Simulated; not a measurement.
# SbP3: a trial structure relaxed, part 2 of 3

The task: take a trial cell of SbP3 to zero force and stress.

DFT PBE, scalar-relativistic, plane waves, PAW. Earlier steps stand in the parts before.

### 3 A loose first relaxation

input.yaml reads:

```yaml
crystal:
  lattice:
    - [5.14036937, 0.0, 0.0]
    - [-2.57018468, 4.45169046, 0.0]
    - [0.0, 0.0, 7.39872388]
  atoms:
    - { symbol: Sb, position: [0.33333333, 0.66666667, 0.5] }
    - { symbol: Sb, position: [0.33333333, 0.66666667, 0.0] }
    - { symbol: P, position: [0.08915166, 0.78869931, 0.75] }
    - { symbol: P, position: [0.21130069, 0.30045235, 0.75] }
    - { symbol: P, position: [0.69954765, 0.91084834, 0.75] }
    - { symbol: P, position: [0.69954765, 0.78869931, 0.25] }
    - { symbol: P, position: [0.21130069, 0.91084834, 0.25] }
    - { symbol: P, position: [0.08915166, 0.30045235, 0.25] }
basis:
  ecutwfc: 420
kpoints:
  mp_grid: { grid: [6, 6, 4] }
hamiltonian:
  xc: pbe
scf:
  occupations: { method: gaussian, width: 0.1 }
  lower_state_search: "off"
output:
  forces: true
  stress: true
  eigenvalues: true
relax:
  adjacent_minimum: "off"
  f_tol: 0.04
  max_steps: 70
  cell: { stress_tol: 0.4 }
```

The run is started by

```bash
> dft run input.yaml --threads 1 --pin off --max-ram 2560MiB --backend cpu --events-out ev --progress --plain --runs-dir out
```

Log:

```text
Warning: RAYON_NUM_THREADS=1 ignored (pool sized by the plan → 1); use --threads N
Engine: dft, aarch64-unknown-linux-gnu
Pseudopotentials: kind: paw
Pseudopotential: Sb, paw, valence charge 15, recommended cutoff 420 eV (normal), Sb.paw
Pseudopotential: P, paw, valence charge 5, recommended cutoff 420 eV (normal), P.paw
Functional definition: PBE
  parameter kappa = 0.804
  parameter beta = 0.06672455060314922
  exchange = pbe_x(kappa = kappa, mu = beta*pi^2/3)
  correlation = pbe_c(beta = beta)
Crystal: 8 atoms, lattice volume = 169.307 Å³
Basis set: ecut = 420 eV, 3343 PW (Γ), exchange–correlation on 72×72×100 points (8 copies of the dense FFT grid, shifted against one another)
Bands: 38, of which v1, the nominal top of the filled ones, is band 30 counted from 1 (29 counted from 0)
Symmetry: 12 space group operations
Space group: P-6c2 (ITA 188), of the structure as read, at distance tolerance 5.5e-5 Å
k-points: 21 of 144 (time reversal used)
Non-local potential: Sb, projectors of the file, l = 0: 2, l = 1: 2, l = 2: 2, l = 3: 2
Non-local potential: P, projectors of the file, l = 0: 2, l = 1: 2, l = 2: 2
PAW form: soft (Blöchl's): semilocal exchange-correlation on the pseudo side does not see the compensation charge
PAW one-centre angular grid: Sb, 590 points (default); XC on 64 Gauss nodes
PAW one-centre angular grid: P, 110 points (default); XC on 64 Gauss nodes
Initial density: superposition of atomic densities (neutral atoms: chi_scale 0, normalization atom), corrected by the library's trained network
Initial wavefunctions: pseudopotential atomic-orbital guess
Functional: x = pbe(κ = 0.804, μ = 0.2195149727645171), c = pbe(β = 0.06672455060314922)
SCF iter   1: F=—  HF=-17496.311596 eV  |F-HF|=—  |Δ(HF+E_count)|=         —  Δρ=4.17e-3  dr2=3.02e-2  ethr=1.77e-3  ⟨swp⟩=8.0  Hψ=4004  notcnv=0
preconditioner: auto → LDOS  [metal: Δε(μ)=0.057 eV  Ē_g=8.599 eV  σ=0.100 eV  W_gap=0.30  n_scr=34 (ndim 8)  ℏωp=18.0 eV  f_vac=0.031  D(μ)=4.31/eV (n_scr^D=22)  β→1.0]
SCF iter   2: F=—  HF=-17496.313638 eV  |F-HF|=—  |Δ(HF+E_count)|=   2.04e-3  Δρ=1.89e-3  dr2=6.81e-3  ethr=5.04e-5  ⟨swp⟩=2.0  Hψ=1623  notcnv=0  defer=12
SCF iter   3: F=—  HF=-17496.312015 eV  |F-HF|=—  |Δ(HF+E_count)|=   1.62e-3  Δρ=5.28e-4  dr2=1.19e-3  ethr=1.13e-5  ⟨swp⟩=2.0  Hψ=1337  notcnv=0  defer=12
SCF iter   4: F=—  HF=-17496.311867 eV  |F-HF|=—  |Δ(HF+E_count)|=   1.48e-4  Δρ=2.44e-4  dr2=1.36e-4  ethr=1.98e-6  ⟨swp⟩=2.2  Hψ=1115  notcnv=0  defer=12
SCF iter   5: F=—  HF=-17496.311846 eV  |F-HF|=—  |Δ(HF+E_count)|=   2.14e-5  Δρ=5.37e-5  dr2=9.97e-6  ethr=2.26e-7  ⟨swp⟩=2.2  Hψ=1315  notcnv=0  defer=12
SCF iter   6: F=—  HF=-17496.311844 eV  |F-HF|=—  |Δ(HF+E_count)|=   2.00e-6  Δρ=1.57e-5  dr2=5.42e-7  ethr=1.66e-8  ⟨swp⟩=2.0  Hψ=1095  notcnv=0  defer=12
SCF iter   7: F=-17496.311844 eV  HF=-17496.311844 eV  |F-HF|=1.45e-8  |Δ(HF+E_count)|=   3.12e-7  Δρ=3.91e-6  dr2=3.76e-8  ethr=1.67e-10  ⟨swp⟩=12.5  Hψ=4134  notcnv=0
SCF 1 converged in 7 iterations: F = -17496.311844 eV  dr2 = 3.76e-8
relax step   1: F+E_penalty+E_count = -17496.31184429 eV  Δ(F+E_penalty+E_count) = +0.000e0 eV  max|allowed force component| = 2.724e0 eV/Å  Δτ_max = 0.0000 Å  P = +18.767 GPa  Ω = 169.307 Å³  (7 SCF iters, dr2 threshold 1.00e-7 eV, accepted)
Crystal: 8 atoms, lattice volume = 185.390 Å³
Basis set: ecut = 420 eV, 3643 PW (Γ), exchange–correlation on 72×72×100 points (8 copies of the dense FFT grid, shifted against one another)
Initial density: handed on by an earlier stage of this run
Initial wavefunctions: those handed on with the density
iter 1 solved again at ethr=2.87e-4 eV; its pass at ethr=3.10e-3 eV (dr2=1.72e-1 eV) is discarded
SCF iter   1: F=—  HF=-17498.747504 eV  |F-HF|=—  |Δ(HF+E_count)|=         —  Δρ=7.11e-3  dr2=1.74e-1  ethr=2.87e-4  ⟨swp⟩=1.3  Hψ=4982  notcnv=0
preconditioner: auto → LDOS  [metal: Δε(μ)=0.029 eV  Ē_g=8.214 eV  σ=0.100 eV  W_gap=0.16  n_scr=34 (ndim 8)  ℏωp=17.2 eV  f_vac=0.057  D(μ)=3.19/eV (n_scr^D=22)  β→1.0]
SCF iter   2: F=—  HF=-17498.741101 eV  |F-HF|=—  |Δ(HF+E_count)|=   6.40e-3  Δρ=5.81e-3  dr2=1.48e-1  ethr=2.87e-4  ⟨swp⟩=3.0  Hψ=1485  notcnv=0
SCF iter   3: F=—  HF=-17498.701599 eV  |F-HF|=—  |Δ(HF+E_count)|=   3.95e-2  Δρ=1.12e-3  dr2=4.45e-3  ethr=2.46e-4  ⟨swp⟩=2.1  Hψ=1331  notcnv=0  defer=5
SCF iter   4: F=—  HF=-17498.700736 eV  |F-HF|=—  |Δ(HF+E_count)|=   8.63e-4  Δρ=2.51e-4  dr2=1.89e-4  ethr=7.42e-6  ⟨swp⟩=2.8  Hψ=1265  notcnv=0  defer=5
SCF iter   5: F=—  HF=-17498.700688 eV  |F-HF|=—  |Δ(HF+E_count)|=   4.83e-5  Δρ=5.78e-5  dr2=5.26e-6  ethr=3.15e-7  ⟨swp⟩=2.1  Hψ=1185  notcnv=0  defer=5
SCF iter   6: F=-17498.700694 eV  HF=-17498.700694 eV  |F-HF|=1.15e-7  |Δ(HF+E_count)|=   6.00e-6  Δρ=1.10e-5  dr2=1.89e-7  ethr=1.33e-9  ⟨swp⟩=11.0  Hψ=4192  notcnv=0
SCF 2 converged in 6 iterations: F = -17498.700694 eV  dr2 = 1.89e-7
relax step   2: F+E_penalty+E_count = -17498.70069371 eV  Δ(F+E_penalty+E_count) = -2.389e0 eV  max|allowed force component| = 1.993e0 eV/Å  Δτ_max = 0.0596 Å  P = +8.262 GPa  Ω = 185.390 Å³  energy of the carried Pulay correction = -3.495e-3 eV  (6 SCF iters, dr2 threshold 8.00e-7 eV, accepted)
Crystal: 8 atoms, lattice volume = 193.940 Å³
Basis set: ecut = 420 eV, 3765 PW (Γ), exchange–correlation on 72×72×100 points (8 copies of the dense FFT grid, shifted against one another)
iter 1 solved again at ethr=2.30e-3 eV; its pass at ethr=3.10e-3 eV (dr2=1.38e0 eV) is discarded
SCF iter   1: F=—  HF=-17499.265754 eV  |F-HF|=—  |Δ(HF+E_count)|=         —  Δρ=1.92e-2  dr2=1.40e0  ethr=2.30e-3  ⟨swp⟩=1.2  Hψ=5296  notcnv=0
preconditioner: auto → LDOS  [metal: Δε(μ)=0.034 eV  Ē_g=8.628 eV  σ=0.100 eV  W_gap=0.19  n_scr=34 (ndim 8)  ℏωp=16.9 eV  f_vac=0.062  D(μ)=2.63/eV (n_scr^D=8)  β→1.0]
SCF iter   2: F=—  HF=-17499.331715 eV  |F-HF|=—  |Δ(HF+E_count)|=   6.60e-2  Δρ=1.75e-2  dr2=1.50e0  ethr=2.30e-3  ⟨swp⟩=4.9  Hψ=1954  notcnv=0
SCF iter   3: F=—  HF=-17498.866836 eV  |F-HF|=—  |Δ(HF+E_count)|=   4.65e-1  Δρ=1.44e-3  dr2=5.64e-3  ethr=2.30e-3  ⟨swp⟩=3.0  Hψ=1526  notcnv=0  defer=39
SCF iter   4: F=—  HF=-17498.864826 eV  |F-HF|=—  |Δ(HF+E_count)|=   2.01e-3  Δρ=4.31e-4  dr2=3.52e-4  ethr=9.39e-6  ⟨swp⟩=3.0  Hψ=1386  notcnv=0  defer=39
SCF iter   5: F=—  HF=-17498.864805 eV  |F-HF|=—  |Δ(HF+E_count)|=   2.12e-5  Δρ=9.39e-5  dr2=1.46e-5  ethr=5.87e-7  ⟨swp⟩=2.1  Hψ=1207  notcnv=0  defer=39
SCF iter   6: F=-17498.864819 eV  HF=-17498.864818 eV  |F-HF|=2.00e-7  |Δ(HF+E_count)|=   1.33e-5  Δρ=1.55e-5  dr2=4.57e-7  ethr=1.33e-9  ⟨swp⟩=13.8  Hψ=5185  notcnv=0
SCF 3 converged in 6 iterations: F = -17498.864819 eV  dr2 = 4.57e-7
relax step   3: F+E_penalty+E_count = -17498.86481860 eV  Δ(F+E_penalty+E_count) = -1.641e-1 eV  max|allowed force component| = 4.337e0 eV/Å  Δτ_max = 0.1995 Å  P = +11.870 GPa  Ω = 193.940 Å³  energy of the carried Pulay correction = -5.228e-3 eV  (6 SCF iters, dr2 threshold 8.00e-7 eV, accepted)
[... from here on, the SCF cycles and remarks between the steps are left out ...]
relax step   4: F+E_penalty+E_count = -17500.12908490 eV  Δ(F+E_penalty+E_count) = -1.264e0 eV  max|allowed force component| = 8.435e-1 eV/Å  Δτ_max = 0.1197 Å  P = +1.691 GPa  Ω = 202.380 Å³  energy of the carried Pulay correction = -6.861e-3 eV  (6 SCF iters, dr2 threshold 8.00e-7 eV, accepted)
relax step   5: F+E_penalty+E_count = -17500.36813856 eV  Δ(F+E_penalty+E_count) = -2.391e-1 eV  max|allowed force component| = 2.728e-1 eV/Å  Δτ_max = 0.0197 Å  P = +0.123 GPa  Ω = 209.170 Å³  energy of the carried Pulay correction = -8.122e-3 eV  (5 SCF iters, dr2 threshold 8.00e-7 eV, accepted)
relax step   6: F+E_penalty+E_count = -17500.40674886 eV  Δ(F+E_penalty+E_count) = -3.861e-2 eV  max|allowed force component| = 1.154e-1 eV/Å  Δτ_max = 0.0551 Å  P = +0.033 GPa  Ω = 211.617 Å³  energy of the carried Pulay correction = -8.566e-3 eV  (5 SCF iters, dr2 threshold 8.00e-7 eV, accepted)
relax step   7: F+E_penalty+E_count = -17500.38802622 eV  Δ(F+E_penalty+E_count) = +1.872e-2 eV  max|allowed force component| = 1.432e-1 eV/Å  Δτ_max = 0.1808 Å  P = -1.550 GPa  Ω = 220.392 Å³  energy of the carried Pulay correction = -1.011e-2 eV  (6 SCF iters, dr2 threshold 8.00e-7 eV, rejected (line search))
relax step   8: F+E_penalty+E_count = -17500.42994136 eV  Δ(F+E_penalty+E_count) = -2.319e-2 eV  max|allowed force component| = 4.969e-2 eV/Å  Δτ_max = 0.0938 Å  P = -0.153 GPa  Ω = 215.914 Å³  energy of the carried Pulay correction = -9.332e-3 eV  (8 SCF iters, accepted)
relax step   9: F+E_penalty+E_count = -17500.44282209 eV  Δ(F+E_penalty+E_count) = -1.288e-2 eV  max|allowed force component| = 3.254e-2 eV/Å  Δτ_max = 0.1000 Å  P = +0.034 GPa  Ω = 216.403 Å³  energy of the carried Pulay correction = -9.418e-3 eV  (6 SCF iters, dr2 threshold 1.54e-7 eV, accepted)
relax step  10: F+E_penalty+E_count = -17500.44457566 eV  Δ(F+E_penalty+E_count) = -1.754e-3 eV  max|allowed force component| = 1.721e-1 eV/Å  Δτ_max = 0.0769 Å  P = -0.328 GPa  Ω = 218.295 Å³  energy of the carried Pulay correction = -9.749e-3 eV  (7 SCF iters, accepted)
relax step  11: F+E_penalty+E_count = -17500.44888474 eV  Δ(F+E_penalty+E_count) = -4.309e-3 eV  max|allowed force component| = 1.551e-2 eV/Å  Δτ_max = 0.0298 Å  P = -0.016 GPa  Ω = 217.951 Å³  energy of the carried Pulay correction = -9.689e-3 eV  (5 SCF iters, dr2 threshold 8.00e-7 eV, accepted)
relax step  12: F+E_penalty+E_count = -17500.53491578 eV  Δ(F+E_penalty+E_count) = -8.603e-2 eV  max|allowed force component| = 1.509e-2 eV/Å  Δτ_max = 0.0000 Å  P = +0.551 GPa  Ω = 217.951 Å³  stress off target by 1.26e0 GPa  SCF on the basis re-selected at this cell (its energy is not comparable with the rows above)  (5 SCF iters)
relax step  13: F+E_penalty+E_count = -17500.54661818 eV  Δ(F+E_penalty+E_count) = -1.170e-2 eV  max|allowed force component| = 2.338e-3 eV/Å  Δτ_max = 0.0200 Å  P = +0.154 GPa  Ω = 219.200 Å³  energy of the carried Pulay correction = -1.590e-4 eV  (5 SCF iters, dr2 threshold 8.00e-7 eV, accepted)
iter 1 solved again at ethr=3.60e-7 eV; its pass at ethr=3.10e-3 eV (dr2=2.16e-4 eV) is discarded
SCF iter   1: F=—  HF=-17500.546743 eV  |F-HF|=—  |Δ(HF+E_count)|=         —  Δρ=1.47e-5  dr2=6.86e-7  ethr=3.60e-7  ⟨swp⟩=4.5  Hψ=6510  notcnv=0
preconditioner: auto → LDOS  [metal: Δε(μ)=0.063 eV  Ē_g=7.957 eV  σ=0.100 eV  W_gap=0.33  n_scr=36 (ndim 8)  ℏωp=15.9 eV  f_vac=0.092  D(μ)=3.40/eV (n_scr^D=22)  β→1.0]
SCF iter   2: F=—  HF=-17500.546797 eV  |F-HF|=—  |Δ(HF+E_count)|=   5.40e-5  Δρ=1.31e-5  dr2=8.82e-7  ethr=1.14e-9  ⟨swp⟩=3.0  Hψ=1715  notcnv=0
SCF iter   3: F=—  HF=-17500.546797 eV  |F-HF|=—  |Δ(HF+E_count)|=   2.71e-7  Δρ=1.36e-6  dr2=5.44e-9  ethr=1.14e-9  ⟨swp⟩=2.0  Hψ=1160  notcnv=0
SCF iter   4: F=-17500.546797 eV  HF=-17500.546797 eV  |F-HF|=1.01e-9  |Δ(HF+E_count)|=   1.63e-9  Δρ=7.77e-7  dr2=1.05e-9  ethr=8.53e-12  ⟨swp⟩=9.6  Hψ=3626  notcnv=0
SCF 14 converged in 4 iterations: F = -17500.546797 eV  dr2 = 1.05e-9
relax step  14: F+E_penalty+E_count = -17500.54679721 eV  Δ(F+E_penalty+E_count) = -1.790e-4 eV  max|allowed force component| = 2.067e-3 eV/Å  Δτ_max = 0.0000 Å  P = +0.153 GPa  Ω = 219.200 Å³  stress off target by 3.45e-1 GPa  SCF on the basis re-selected at this cell (its energy is not comparable with the rows above)  (4 SCF iters)
basis re-selected at this cell: Δ(F+E_penalty+E_count) = -1.790e-4 eV, ΔP = -0.001 GPa vs the last step (what re-selecting the basis moved, of the pressure what is left beyond the Pulay correction that the steps carried, after the strain that the cell walked since its last selection, with what the two solves' SCF thresholds leave and, on support functions, any second-order correction that the steps lacked; it is no measure of the basis error at this ecutwfc). This SCF's stress stands 3.45e-1 GPa from its target on what of the cell is left free (relax.cell.stress_tol is 4.00e-1 GPa) and its largest allowed force component is 2.07e-3 eV/Å (relax.f_tol is 4.00e-2 eV/Å): within both
SCF converged after 4 iterations
Free energy (F): -17500.546797 eV
Harris-Foulkes:  -17500.546797 eV  (|F-HF|=1.01e-9)
Internal energy: -17500.529810 eV  (E = F + TS)
E sigma→0 (E₀):  -17500.538304 eV
Entropy (-TS):   -0.016987 eV (-2.123 meV/atom)
Fermi energy:    5.905938 eV
--- Per-component energies (eV) ---
  E_band       = -482.430144
  E_kinetic    = 828.741104
  E_local      = -4757.846993  (includes V_loc(G=0)·N_el)
  E_nonlocal   = 925.507852
  E_hartree    = 2050.699810
  E_xc         = -641.851562
  E_vxc        = -551.452141  (∫ρ·V_xc dr)
  E_paw        = -12563.725976  (= ΣΔE_a)
  E_vpaw       = -1028.782163  (= ΣTr[D̂ρ^β])
  E_aug_tail   = 0.000016  (compensation charges beyond the density's cutoff)
  E_ewald      = -3342.054061
  E_smearing   = -0.016987  (= −TS)
  E_closure    = -0.000000  (closes the sum)
  Σ components = -17500.546797   (vs F -17500.546797, Δ=0.00e0)
--- Forces (eV/Å), atoms counted from 1 ---
  atom   1  Sb     0.00000000     0.00000000    -0.00000000
  atom   2  Sb     0.00000000     0.00000000    -0.00000000
  atom   3  P      0.00202912     0.00061967     0.00000000
  atom   4  P     -0.00155121     0.00144743     0.00000000
  atom   5  P     -0.00047791    -0.00206710     0.00000000
  atom   6  P     -0.00202912     0.00061967     0.00000000
  atom   7  P      0.00047791    -0.00206710     0.00000000
  atom   8  P      0.00155121     0.00144743     0.00000000
  max |Σ_I F_I| component: 1.95e-16 eV/Å
--- Stress (GPa, compression-positive) ---
        0.056788      -0.000000      -0.000000
       -0.000000       0.056788       0.000000
       -0.000000       0.000000       0.344556
  P = ⅓ Tr σ = 0.1527 GPa (1.527 kbar)
--- Band table (eV; the first three rows and the last of 21) ---
  k-point 0: bands = ["-23.6643", "-23.6601", "-23.6422", "-23.6422", "-23.6409", "-23.6409", "-23.6170", "-23.6170", "-23.6169", "-23.6169", "-8.8115", "-8.5512", "-4.0978", "-4.0805", "-2.7586", "-2.7586", "-2.4796", "-2.4796", "-1.6104", "0.8821", "1.5904", "1.5904", "1.8317", "2.1398", "2.1398", "3.0313", "3.0905", "3.0905", "5.8950", "5.8950", "6.4090", "7.2086", "7.2086", "7.7791", "8.0494", "8.0494", "8.1129", "10.4973"]
  k-point 1: bands = ["-23.6637", "-23.6607", "-23.6420", "-23.6420", "-23.6411", "-23.6411", "-23.6170", "-23.6170", "-23.6169", "-23.6169", "-8.7764", "-8.5927", "-4.0873", "-4.0770", "-2.7209", "-2.7209", "-2.5240", "-2.5240", "-1.4077", "0.1024", "1.6391", "1.6391", "1.9918", "1.9918", "2.5315", "3.0740", "3.4371", "3.4371", "5.1968", "5.1968", "6.4899", "7.7786", "7.7786", "7.8657", "7.9448", "8.1279", "8.1279", "9.4256"]
  k-point 2: bands = ["-23.6622", "-23.6622", "-23.6415", "-23.6415", "-23.6415", "-23.6415", "-23.6169", "-23.6169", "-23.6169", "-23.6169", "-8.6877", "-8.6877", "-4.0754", "-4.0754", "-2.6257", "-2.6257", "-2.6257", "-2.6257", "-0.8107", "-0.8107", "1.7803", "1.7803", "1.7803", "1.7803", "3.0423", "3.0423", "4.2158", "4.2158", "4.2158", "4.2158", "7.0829", "7.0829", "8.1888", "8.1888", "8.1888", "8.1888", "8.3865", "8.3865"]
  k-point 20: bands = ["-23.6621", "-23.6621", "-23.6416", "-23.6416", "-23.6416", "-23.6416", "-23.6168", "-23.6168", "-23.6168", "-23.6168", "-8.2214", "-8.2214", "-5.6080", "-5.6080", "-3.1905", "-3.1905", "-2.2096", "-2.2096", "1.0784", "1.0784", "1.8090", "1.8090", "2.1548", "2.1548", "3.2827", "3.2827", "3.6138", "3.6138", "5.3229", "5.3229", "6.7803", "6.7803", "7.3150", "7.3150", "7.6525", "7.6525", "8.6447", "8.6447"]
--- Relaxed structure (12 steps of the walk, 11 accepted, 2 SCFs on fresh bases) ---
  F+E_penalty+E_count = -17500.54679721 eV   max|allowed force component| = 2.067e-3 eV/Å   (the final SCF, on the basis selected at the relaxed cell)
  cell:  # Å, volume = 219.2000 Å³
    - [5.318547281737864, -2.986813362867984e-9, 2.3213478711441953e-17]
    - [-2.659273638282276, 4.605997058707069, -1.1606739344431188e-17]
    - [3.3412019040541006e-17, -3.026517132988866e-33, 8.947958095895629]
  atoms:
    - { symbol: Sb, position: [0.33333333333333337, 0.6666666666666666, 0.4999999999999999] }
    - { symbol: Sb, position: [0.33333333333333337, 0.6666666666666666, 7.234698331544118e-34] }
    - { symbol: P, position: [0.13538582017350254, 0.8611156949011817, 0.7499999999999999] }
    - { symbol: P, position: [0.1388843050988183, 0.27427012527232075, 0.7499999999999999] }
    - { symbol: P, position: [0.7257298747276792, 0.8646141798264976, 0.7499999999999999] }
    - { symbol: P, position: [0.7257298747276792, 0.8611156949011816, 0.24999999999999994] }
    - { symbol: P, position: [0.13888430509881816, 0.8646141798264972, 0.24999999999999994] }
    - { symbol: P, position: [0.1353858201735026, 0.27427012527232086, 0.24999999999999994] }
```

Wall time 3.7 min (1 thread of Arm Neoverse V1, shared host); peak memory 0.45 GiB.

Step by step:

| step | E - E(step 1) (eV/cell) | largest force component (eV/Å) | pressure (GPa) | volume (Å³) |
| --- | --- | --- | --- | --- |
| 1 | 0.0000 | 2.7242 | 18.77 | 169.31 |
| 2 | -2.3888 | 1.9927 | 8.26 | 185.39 |
| 3 | -2.5530 | 4.3372 | 11.87 | 193.94 |
| 4 | -3.8172 | 0.8435 | 1.69 | 202.38 |
| 5 | -4.0563 | 0.2728 | 0.12 | 209.17 |
| 6 | -4.0949 | 0.1154 | 0.03 | 211.62 |
| 7 | -4.0762 | 0.1432 | -1.55 | 220.39 |
| 8 | -4.1181 | 0.0497 | -0.15 | 215.91 |
| 9 | -4.1310 | 0.0325 | 0.03 | 216.40 |
| 10 | -4.1327 | 0.1721 | -0.33 | 218.30 |
| 11 | -4.1370 | 0.0155 | -0.02 | 217.95 |
| 12 | -4.2231 | 0.0151 | 0.55 | 217.95 |
| 13 | -4.2348 | 0.0023 | 0.15 | 219.20 |
| 14 | -4.2350 | 0.0021 | 0.15 | 219.20 |

Step 1 is the start. Steps 12, 14 each repeat the geometry before them on a plane-wave basis chosen anew, so the energy can jump there without any move. Step 7 was tried and not accepted.

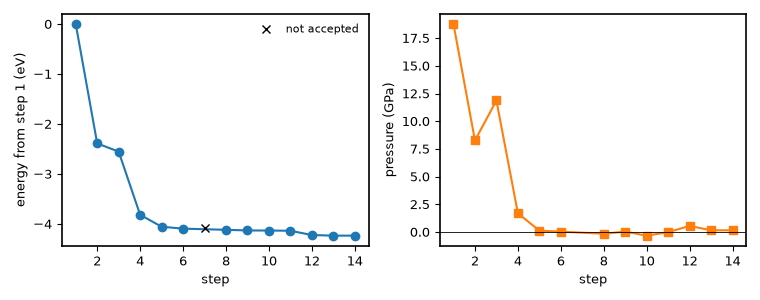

Energy and pressure along the relaxation.

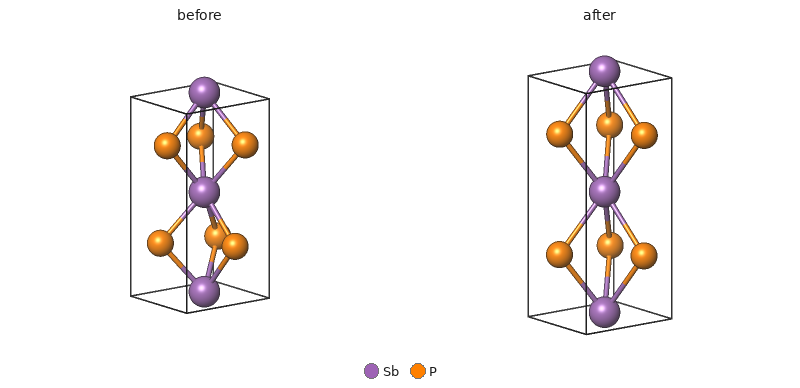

The structure before (left) and after (right) the relaxation, drawn at the same scale.

|  | before | after | change |
| --- | --- | --- | --- |
| a (Å) | 5.140 | 5.319 | +3.5 % |
| b (Å) | 5.140 | 5.319 | +3.5 % |
| c (Å) | 7.399 | 8.948 | +20.9 % |
| volume (Å³/atom) | 21.16 | 27.40 | +29.5 % |
| shortest distance (Å) | 2.380 | 2.188 | -8.0 % |
| space group (0.01 Å) | P-6c2 | P-6c2 | same |

Forces and stress were held to the start's 12 operations: a distortion of lower symmetry was not tested.

(Continued in part 3 of 3.)
